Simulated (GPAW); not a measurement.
# O K edges of VBrO, CoBiO3 and CrCuO2

What does the O K edge say about the empty states of the neighbours?

Each spectrum comes from a core-hole supercell calculation (GPAW, LDA (with +U on some cations), full core hole (charged cell), supercells with 5.1 to 5.9 Å between holes, Gaussian full width 0.9 eV up to 4 eV, rising linearly to 3.5 eV at 25 eV, without spin-orbit coupling). Logs are left out.

## Step 1: The absorbers

| crystal | absorber's surroundings | own zero (eV) | rising edge (eV) | first and strongest maxima up to 24 eV above its own zero, eV (height) |
| --- | --- | --- | --- | --- |
| VBrO (Pmmn) | 2 V at 1.97 Å and 2 V at 2.07 Å (4-fold, site symmetry mm2) | 525.6 | 526.8 | 2.3 eV (2.36), 6.6 eV (1.14), 9.1 eV (1.24) and 18.9 eV (0.95) |
| CoBiO3 (P4mm) | 2 Co at 1.89 Å and 2 Bi at 2.35 Å (4-fold, site symmetry 2mm) | 524.8 | 525.4 | 2.7 eV (2.82), 9.8 eV (2.05), 12.1 eV (1.81) and 18.2 eV (0.96) |
| CrCuO2 (R-3m) | 1 Cu at 1.85 Å and 3 Cr at 1.99 Å (distorted tetrahedral, site symmetry 3m) | 526.3 | 526.5 | 1.0 eV (1.87), 2.2 eV (1.60), 10.4 eV (1.81) and 17.8 eV (0.91) |

The rising edge is the photon energy at which the scaled intensity first reaches 0.6 (total-energy differences plus the lowest empty eigenvalue of the charged cell, nothing else added); it carries a common error. In the free atom LDA prices this hole about 4 eV below PBE, which is itself good to a few eV.

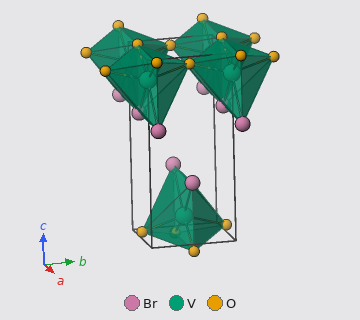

VBrO (Pmmn) (bromine pink, vanadium teal, oxygen orange). Some periodic images of atoms are drawn too.

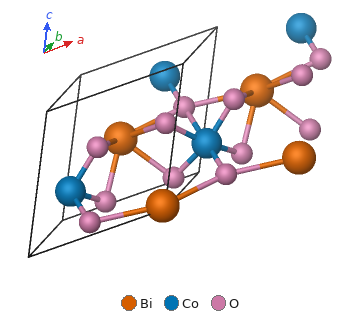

CoBiO3 (P4mm) (bismuth orange, cobalt blue, oxygen pink). 2×1×1 cells are drawn.

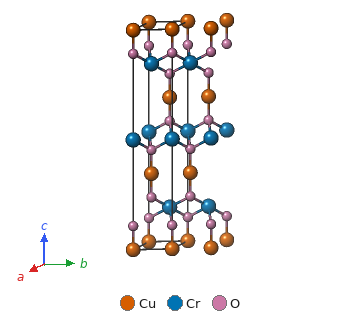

CrCuO2 (R-3m) (copper orange, chromium blue, oxygen pink). 1×2×1 conventional cells are drawn. Some periodic images of atoms are drawn too.

## Step 2: The spectra

Energy from 524.8 eV, the lowest zero; each curve has a mean of 1 over its first 20 eV:

| E (eV) | VBrO | CoBiO3 | CrCuO2 |
| --- | --- | --- | --- |
| -2.0 | 0.00 | 0.00 | 0.00 |
| -0.5 | 0.00 | 0.02 | 0.00 |
| 1.0 | 0.16 | 0.70 | 0.06 |
| 2.5 | 1.74 | 2.58 | 1.86 |
| 4.0 | 1.53 | 0.68 | 1.52 |
| 5.5 | 0.18 | 0.02 | 0.45 |
| 7.0 | 1.06 | 0.07 | 0.46 |
| 8.5 | 1.03 | 0.88 | 0.65 |
| 10.0 | 1.24 | 2.02 | 1.40 |
| 11.5 | 1.19 | 1.69 | 1.78 |
| 13.0 | 1.16 | 1.47 | 1.52 |
| 14.5 | 1.02 | 0.71 | 0.97 |
| 16.0 | 0.77 | 0.64 | 0.48 |
| 17.5 | 0.75 | 0.91 | 0.55 |
| 19.0 | 0.92 | 0.93 | 0.90 |
| 20.5 | 0.90 | 0.89 | 0.76 |
| 22.0 | 0.70 | 0.68 | 0.53 |
| 23.5 | 0.62 | 0.48 | 0.36 |
| 25.0 | 0.62 | 0.46 | 0.37 |
| 26.5 | 0.60 | 0.53 | 0.52 |
| 28.0 | 0.61 | 0.64 | 0.67 |
| 29.5 | 0.70 | 0.68 | 0.78 |
| 31.0 | 0.77 | 0.72 | 0.87 |

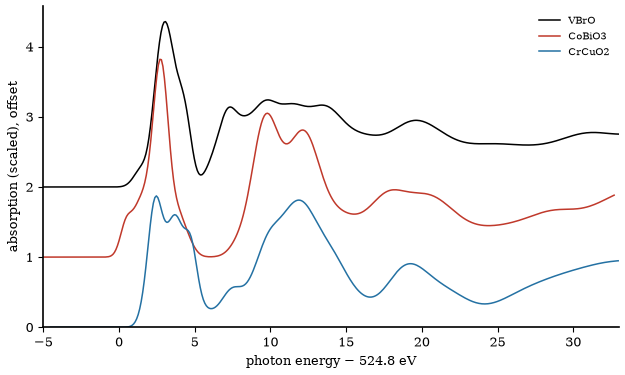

The O K edges.

## Step 3: Reading

After the best relative shift (up to 4 eV allowed) the most alike pair, CrCuO2 (R-3m) and VBrO (Pmmn), differs by 33 % r.m.s., the least alike, CoBiO3 (P4mm) and VBrO (Pmmn), by 36 %. Between 0 and 20 eV on the axis shown, these two part most near 7.2 eV, where VBrO (Pmmn) is higher by 1.0. The rising edges span 1.4 eV, lowest for CoBiO3 (P4mm). For VBrO (Pmmn): a K edge sees empty p states; the first features are O p mixed into the empty d states of the V neighbours, and the broad ones above probably into the cations' higher empty bands. For CoBiO3 (P4mm): a K edge sees empty p states; the first features are O p mixed into the empty d states of the Co neighbours, and the broad ones above probably into the cations' higher empty bands. For CrCuO2 (R-3m): a K edge sees empty p states; the first features are O p mixed into the empty d states of the Cr neighbours, and the broad ones above probably into the cations' higher empty bands.

The hole lies in one spin channel, while the script sums the empty states of both and takes the lower zero; where the two channels are split, this blurs and shifts the curve. The spins start ferromagnetically in a simple order, which needn't be the measured one; gap and edge can depend on it. The spins start antiferromagnetically in a simple order, which needn't be the measured one; gap and edge can depend on it. Lifetime broadening is put in by hand, and intensities beyond about 20 eV depend on it. Meshes are coarse enough for small ripples in VBrO (Pmmn), CoBiO3 (P4mm) and CrCuO2 (R-3m). All cells keep the holes under 6.5 Å apart, so shapes are probably not fully converged. CoBiO3 (P4mm) has several inequivalent sites of the absorber; only the listed one is shown, while a measurement adds them all. The structures are entries of the Crystallography Open Database and the Materials Project (computed), used as given.

Wall times in the study that this comes from, which may hold more runs than are used here (GPAW, LDA+U, spin-polarised, cutoff 500 eV), on shared hosts:

| run | formula | atoms | k-mesh | spectrum's k-mesh | empty bands | core hole | hardware | runs | wall time |
| --- | --- | --- | --- | --- | --- | --- | --- | --- | --- |
| SCF | CrCuO2 | 4 | 10×10×10 | – | – | – | 4 MPI ranks of Arm Neoverse V2 | 1 | 2.7 min |
| SCF | CrCuO2 | 16 | 3×3×3 | – | – | – | 4 MPI ranks of Arm Neoverse V2 | 1 | 77 s |
| core-level spectrum | CrCuO2 | 16 | 3×3×3 | 3×3×3 | 127 | FCH | 4 MPI ranks of Arm Neoverse V2 | 1 | 3.4 min |
| SCF | CoBiO3 | 10 | 3×3×3 | – | – | – | 4 MPI ranks of Intel Xeon Platinum 8488C (Sapphire Rapids) | 2 | 63 to 66 s each |
| core-level spectrum | CoBiO3 | 10 | 3×3×3 | 4×4×4 | 79 | FCH | 4 MPI ranks of Intel Xeon Platinum 8488C (Sapphire Rapids) | 1 | 2.4 min |
| SCF | VBrO | 6 | 5×5×2 | – | – | – | 4 MPI ranks of Arm Neoverse V1 | 1 | 30 s |
| SCF | VBrO | 12 | 3×3×3 | – | – | – | 4 MPI ranks of Arm Neoverse V1 | 1 | 100 s |
| core-level spectrum | VBrO | 12 | 3×3×3 | 3×3×3 | 151 | FCH | 4 MPI ranks of Arm Neoverse V1 | 1 | 13 min |

[Hosts, paths, dates, database ids (printed as entryN), source tags and the programs' standing remarks are cut or masked in the printed files.]
